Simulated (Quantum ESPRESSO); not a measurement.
# How the 2p states of Li change at the (100) surface

A free-standing slab of Li with (100) faces, 8 atomic layers thick. Calculated in Quantum ESPRESSO with the PBEsol functional (a plane-wave cutoff of 544 eV and 10 × 10 × 1 k-points). Curves are smoothed (Gaussian, σ = 0.15 eV).

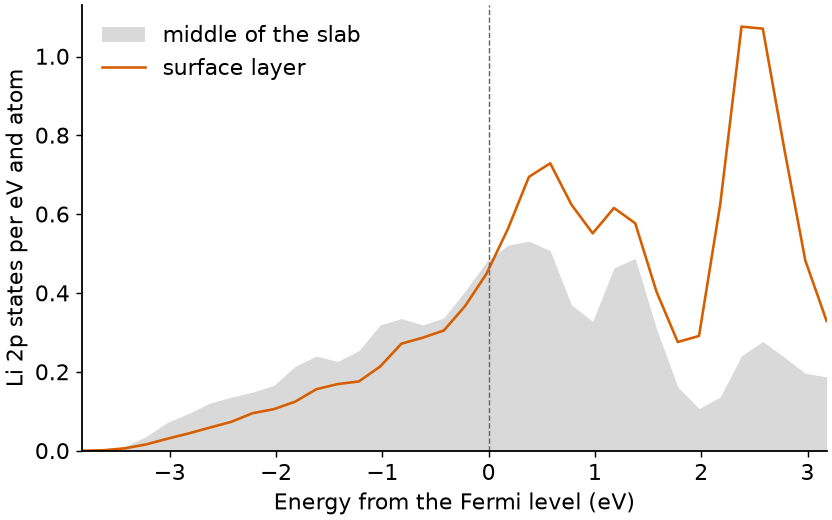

In the range drawn the filled Li 2p states of a surface atom lie at −1.02 eV on average, those of an atom in the middle of the slab at −1.18 eV. At the Fermi level the two are alike to within a tenth.

So thin a slab has no true bulk in its middle.

Wall times in the study that this comes from, which may hold more runs than are used here (PBEsol, Li, 8 atoms, k-mesh 10×10×1, cutoff 544.2 eV), all on 4 MPI ranks of Arm Neoverse V1, shared host:

| program | run | wall time |
| --- | --- | --- |
| Quantum ESPRESSO's pw.x | SCF | 42 s |
| Quantum ESPRESSO's projwfc.x | projections | 1.2 s |

Each time is that of one step. Some steps read the files of earlier runs, which need not all be listed here.

[This study's Quantum ESPRESSO runs used version 7.5.]
